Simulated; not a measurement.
# O_i (4-fold void) (0) in a 72-atom cell of SnO2 (P4_2/mnm), part 2 of 2

How does the lattice of SnO2 (P4_2/mnm) respond to O_i (4-fold void) at charge 0, and which states lie at the filling edge? The model is a cell of 72 host atoms with 1 O put in.

Plane-wave PAW DFT, r2SCAN; relaxation and single points of a defect supercell.

So far: Starting point; Relaxation, r2SCAN.

**2. Relaxation, r2SCAN (continued)**

Level of this step: plane-wave PAW DFT, r2SCAN; relaxation of all atoms of a defect supercell; PAW set soft_1.

Relaxation path:

| step | energy less that of the first step (eV) | largest force component (eV/Å) |
| --- | --- | --- |
| 1 | 0.0000 | 3.7383 |
| 2 | -3.4591 | 1.8801 |
| 3 | -5.1111 | 3.3454 |
| 4 | -6.0620 | 2.6470 |
| 5 | -6.5700 | 1.4273 |
| 6 | -5.7198 | 4.8788 |
| 7 | -6.8052 | 0.7502 |
| 8 | -7.0278 | 0.7451 |
| 9 | -7.2628 | 0.4184 |
| 10 | -7.4675 | 0.1204 |
| 11 | -7.4839 | 0.0379 |
| 12 | -7.4839 | 0.0289 |
| 13 | -7.4839 | 0.0380 |
| 14 | -7.4839 | 0.0289 |
| 15 | -7.4842 | 0.0291 |
| 16 | -7.4844 | 0.0067 |
| 17 | -7.4844 | 0.0066 |

Relaxation steps 6, 12, 14 were tried and not accepted.

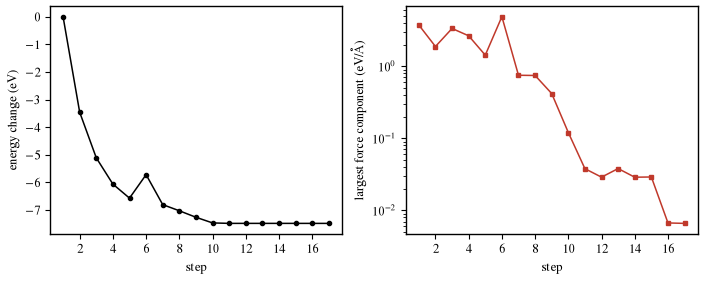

Energy and largest force along the relaxation.

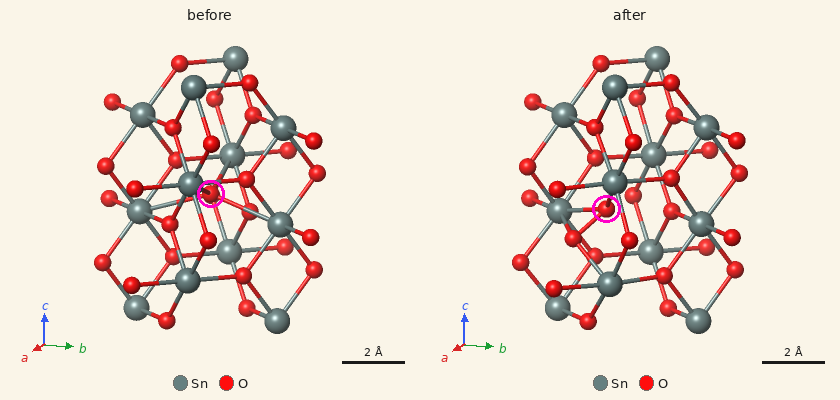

Before and after: the atoms that start within 5 Å of the centre. O73, which moves most, is ringed if it is among them.

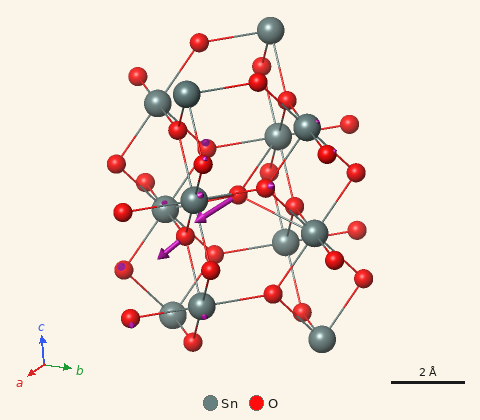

Displacements in the relaxation from the typed sites near the centre, exaggerated, the mean shift taken out; the longest in the cell stands for 1.15 Å.

The atoms that moved most (Å, from the sites as typed, ahead of the random displacement, the mean shift of all atoms taken out):

| atom | dx | dy | dz | length |
| --- | --- | --- | --- | --- |
| O73 | 0.946 | -0.560 | -0.345 | 1.152 |
| O17 | 0.335 | -0.478 | -0.434 | 0.727 |
| O52 | -0.170 | -0.117 | 0.040 | 0.210 |
| O27 | -0.151 | -0.138 | -0.017 | 0.206 |
| O15 | 0.047 | 0.139 | 0.078 | 0.167 |
| Sn13 | 0.036 | 0.110 | 0.095 | 0.150 |
| O10 | 0.108 | 0.081 | -0.057 | 0.146 |
| Sn7 | 0.077 | 0.069 | -0.074 | 0.127 |

The largest force component ends at 0.0066 eV/Å, within the tolerance of 0.02 eV/Å. The energy fell by 7.48 eV, counted from the randomly displaced start.

Neighbours of O73 at the end:

| atom | distance (Å) |
| --- | --- |
| O17 | 1.487 |
| Sn13 | 2.036 |
| Sn14 | 2.189 |
| O15 | 2.478 |
| O52 | 2.566 |
| Sn7 | 2.686 |
| O18 | 2.787 |
| O5 | 2.831 |
| O9 | 2.857 |
| O54 | 2.887 |

Among the atoms that came to bonding distance: O17–O73 1.49 Å (from 1.90).

**3. Levels and charges at this geometry**

Defect states can disperse in a cell of this size, so the energy is taken again at a 2×2×2 shifted mesh, on the relaxed structure. This run also reports how far each state near the gap is spread.

The sampling is now a 2×2×2 shifted mesh.

q0.point/input.yaml reads:

```yaml
crystal:
  checkpoint: "../q0.relax.run"
  host: checkpoint
basis:
  ecutwfc: 500
  xc_grid: 2
hamiltonian:
  xc: r2scan
  pseudopotentials: { kind: paw, paw: { folder: soft_1 } }
kpoints:
  mp_grid: { grid: [2, 2, 2], shift: [0.5, 0.5, 0.5] }
scf:
  occupations: { method: fermi_dirac, width: 0.01 }
  max_iter: 80
output:
  forces: true
  eigenvalues: true
  charged_corrections:
    epsilon: [4.6, 4.6, 4.91]
    static_epsilon: [13.48, 13.48, 10.42]
    defect_position: [0.0, 0.25, 0.75]
  eigenstates: { localisation: true }
  populations: true
  band_densities: [{ bands: [v1, v1] }, { bands: [c1, c1] }]
  write_density: true
  write_potential: true
  volumetric_format: npy
checkpoint:
  read: "../q0.relax.run"
  write: "../q0.point.run"
  compress: false
  write_wavefunctions: false
  write_every: 100000
```

Run with:

```bash
> dft run input.yaml --threads 4 --pin off --max-ram 15073MiB --backend cpu --events-out ev --progress --plain --runs-dir out
```

Numbers of over 12 decimals in the logs are rounded to 6 here.

The log of the run:

```text
[...]
crystal.checkpoint: the structure is that of <dir>, a `relax` run, at its step 17: its result, under r2scan at a charge of 0 e; 73 atoms read, 0 with a starting moment; crystal.structure_sha256 for this input is
[...]
Crystal: 73 atoms, lattice volume = 869.415 Å³
Basis set: ecut = 500 eV, 22119 PW (Γ), exchange–correlation on 144×144×144 points (8 copies of the dense FFT grid, shifted against one another)
Bands: 388, of which v1, the nominal top of the filled ones, is band 315 counted from 1 (314 counted from 0)
Symmetry: 1 space group operations
[...]
k-points: 4 of 8 (time reversal used)
[...]
SCF iter   5: F=-172794.211092 eV  HF=-172794.211092 eV  |F-HF|=1.18e-8  |Δ(HF+E_count)|=   4.02e-8  Δρ=2.72e-6  dr2=4.51e-8  dr2_τ=6.05e-9  ethr=1.59e-11  ⟨swp⟩=13.5  Hψ=10774  notcnv=0
SCF 1 converged in 5 iterations: F = -172794.211092 eV  dr2 = 4.51e-8
[...]
SCF converged after 5 iterations
Free energy (F): -172794.211092 eV
[...]
Internal energy: -172794.211092 eV  (E = F + TS)
E sigma→0 (E₀):  -172794.211092 eV
Fermi energy:    10.466931 eV
[...]
--- Forces (eV/Å), atoms counted from 1 ---
  atom   1  Sn     0.00049106     0.00197307     0.00062074
  atom   2  Sn    -0.00098150    -0.00037087     0.00088976
  [... 10 atoms left out ...]
  atom  13  Sn    -0.00320457    -0.00065294    -0.00058770
  atom  14  Sn    -0.00116544     0.00014332     0.00093467
  atom  15  O      0.00551167     0.00030974     0.00260577
  [... 1 atom left out ...]
  atom  17  O     -0.01283931     0.00253729     0.00297477
  [... 14 atoms left out ...]
  atom  32  Sn    -0.00214089     0.00040796    -0.00065810
  [... 13 atoms left out ...]
  atom  46  O     -0.00317969     0.00226044    -0.00179180
  [... 2 atoms left out ...]
  atom  49  Sn    -0.00021386     0.00048579     0.00100617
  [... 2 atoms left out ...]
  atom  52  O     -0.00358072    -0.00255266     0.00216448
  [... 1 atom left out ...]
  atom  54  O     -0.00215776    -0.00185836     0.00110789
  [... 18 atoms left out ...]
  atom  73  O      0.01056468    -0.00253331    -0.00469139
  max |Σ_I F_I| component: 2.74e-3 eV/Å
--- Band table (eV) ---
[...]
[... further k-points left out ...]
--- Löwdin populations: 73 sites ---
  site symbol       q [e]
     0     Sn     12.1350
     1     Sn     12.1426
  [... 10 atoms left out ...]
    12     Sn     12.1255
    13     Sn     12.1130
    14      O      6.8642
  [... 1 atom left out ...]
    16      O      6.4691
  [... 14 atoms left out ...]
    31     Sn     12.1440
  [... 13 atoms left out ...]
    45      O      6.8568
  [... 2 atoms left out ...]
    48     Sn     12.1469
  [... 2 atoms left out ...]
    51      O      6.8587
  [... 1 atom left out ...]
    53      O      6.8578
  [... 18 atoms left out ...]
    72      O      6.4690
  spilling = 0.005036 (of n_electrons = 630.000000)
--- Band densities, each state counted as filled ---
  window                                       electrons  max residual (eV)  cut levels
  bands: [v1, v1]                               2.000000             2.6e-9           0
  bands: [c1, c1]                               2.000000             2.1e-4           0
```

It took 2.7 min on 4 threads of Arm Neoverse V2, shared host; peak memory 7.2 GiB.

Under r2SCAN at a 2×2×2 shifted mesh the largest force component on this structure is 0.01 eV/Å.

From eigenstates.tsv, first k-point; energies on the run's zero. The participation number counts the atoms that a state is spread over, of 73; bands count from 0.

| spin | band | energy (eV) | occupation | participation | largest share on | share |
| --- | --- | --- | --- | --- | --- | --- |
| both | 309 | 8.492 | 2.00 | 29.2 | O66 | 0.09 |
| both | 310 | 8.523 | 2.00 | 30.2 | O41 | 0.08 |
| both | 311 | 8.571 | 2.00 | 31.9 | O70 | 0.06 |
| both | 312 | 8.815 | 2.00 | 42.3 | O52 | 0.05 |
| both | 313 | 8.990 | 2.00 | 5.8 | O73 | 0.33 |
| both | 314 | 9.016 | 2.00 | 6.3 | O17 | 0.31 |
| both | 315 | 11.920 | 0.00 | 70.0 | Sn43 | 0.02 |
| both | 316 | 13.416 | 0.00 | 59.4 | Sn50 | 0.03 |
| both | 317 | 13.438 | 0.00 | 57.5 | Sn14 | 0.04 |
| both | 318 | 13.642 | 0.00 | 70.9 | Sn13 | 0.02 |
| both | 319 | 14.174 | 0.00 | 61.5 | Sn31 | 0.03 |

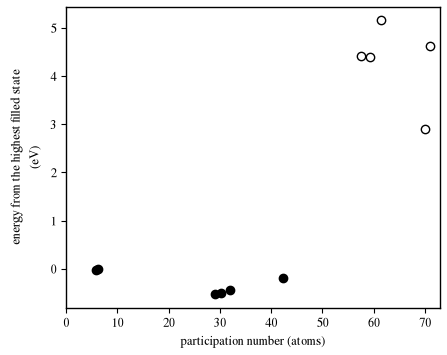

States next to the filling edge at the first k-point: energy against spread. Filled marks are occupied, open marks empty.

Under r2SCAN at the first k-point of a 2×2×2 shifted mesh, the highest filled state is spread over 6 of 73 atoms, and the lowest empty one, 2.90 eV above it, is spread over 70 of 73 atoms.

Valence electrons by atom (Löwdin), nearest atoms first, with the excess over far atoms of the same element, which can also hold differences between inequivalent host sites (the log counts sites from 0):

| atom | distance from the centre (Å) | electrons | excess |
| --- | --- | --- | --- |
| O73 | 1.15 | 6.469 | -0.395 |
| O54 | 1.92 | 6.858 | -0.006 |
| O15 | 2.06 | 6.864 | 0.001 |
| O52 | 2.09 | 6.859 | -0.005 |
| Sn32 | 2.50 | 12.144 | 0.003 |
| Sn49 | 2.55 | 12.147 | 0.005 |
| Sn14 | 2.56 | 12.113 | -0.028 |
| Sn13 | 2.58 | 12.125 | -0.016 |

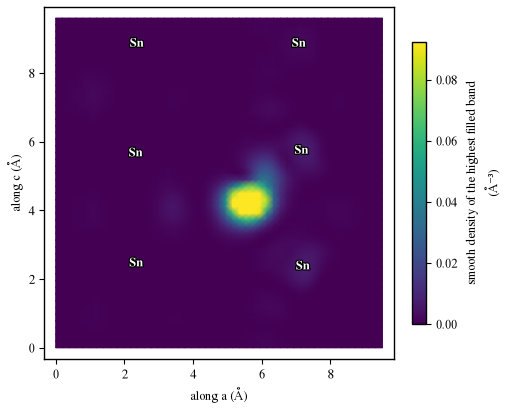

Smooth density of the highest filled band in the ac plane at fractional y = 0.250, through the centre, with atoms of Sn within 0.45 Å of it.

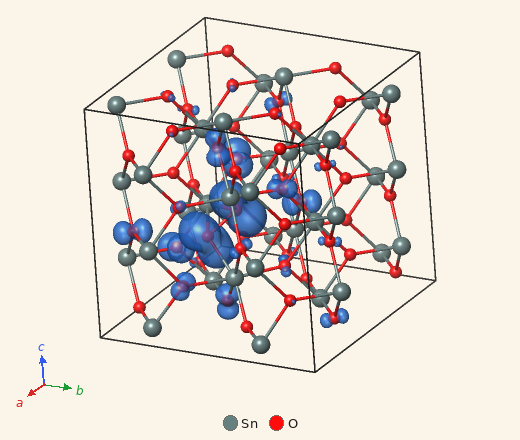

Surface of smooth density of the highest filled band = 0.017 Å⁻³, which holds about 70 % of the integral of its size.

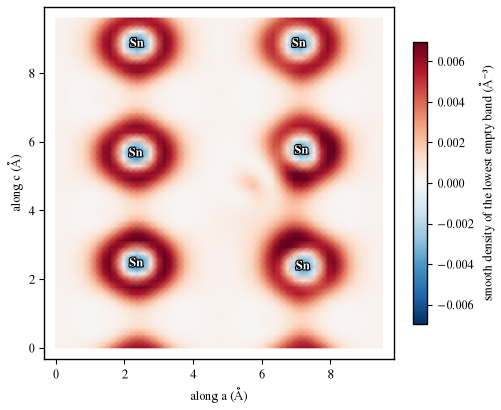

Smooth density of the lowest empty band in the ac plane at fractional y = 0.250, through the centre, with atoms of Sn within 0.45 Å of it.

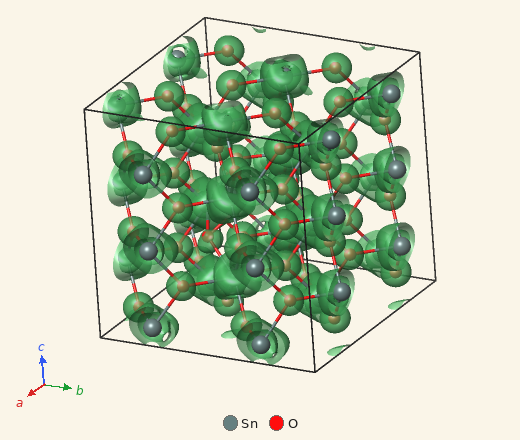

Surface of smooth density of the lowest empty band = 0.0051 Å⁻³, which holds about 50 % of the integral of its size.

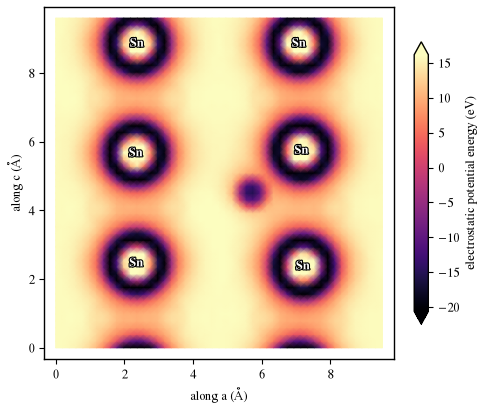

Electrostatic potential energy in the ac plane at fractional y = 0.250, through the centre, with atoms of Sn within 0.45 Å of it. With pseudopotentials it is smooth inside the atoms' cores, unlike the true potential.

From the caveats of place-levels on the r2SCAN run of this state at a 2×2×2 shifted mesh, each cut to its opening words:

- charge 0: its displacements don't fall off away from the defect: farther atoms stand 0.026 Å off the host's places

**4. What came out**

```yaml
charge: 0
total_moment: none, the run has no spin polarisation
energy_gained_in_the_first_finished_relaxation_of_this_state_as_set_up: 7.48 eV, from the start as set up
largest_displacement_from_the_places_given_at_the_start: 1.15 Å
neighbours_of_o73: O 1.49, Sn 2.04, Sn 2.19, O 2.48, O 2.57, Sn 2.69 Å
highest_filled_state_at_the_first_k_point: spread over 6 of 73 atoms
lowest_empty_state_at_the_first_k_point: 2.90 eV above it, spread over 70 of 73 atoms
```

What this shows: At charge 0 the cell relaxes by 7.48 eV from its start (a figure that depends in part on that start) in its first finished relaxation; after the last one (r2SCAN) atoms stand up to 1.15 Å from the places given at the start; at the first k-point the highest filled state is spread over 6 of 73 atoms and the lowest empty one lies 2.90 eV above it. place-levels (r2SCAN) holds charge 0 at 0 μB (lowest) and 2 μB (1.51 eV over the lowest), and puts (+1/0) at -0.08 eV and (0/−1) at 2.39 eV (no change of the lowest state) above the valence top, with a gap of 1.80 eV. The energy fell by 7.484 eV from the randomly displaced start; against the sites as typed, O73 ends farthest off, by 1.15 Å, once the mean shift is taken out. O73 ends 1.15 Å from where it was put, so the defect's name tells the start alone. What this leaves open: r2SCAN makes the gap too small and tends to spread out bound carriers; spin–orbit coupling, which can matter with heavy atoms, is left out.

[Logs are printed without paths, hosts, clocks, repeated set-up lines and the standing remarks that a program may print on its own settings, such as how far it seeks lower states.]

[Hosts, paths, dates, database ids (printed as entryN), source tags and the programs' standing remarks are cut or masked in the printed files.]

[A defect's name tells the site on which it was built; relaxed atoms can leave that site.]

[For some hosts the program warned that the k-mesh of the response run may be too coarse for force constants and the static dielectric constant; such warnings are not shown here.]
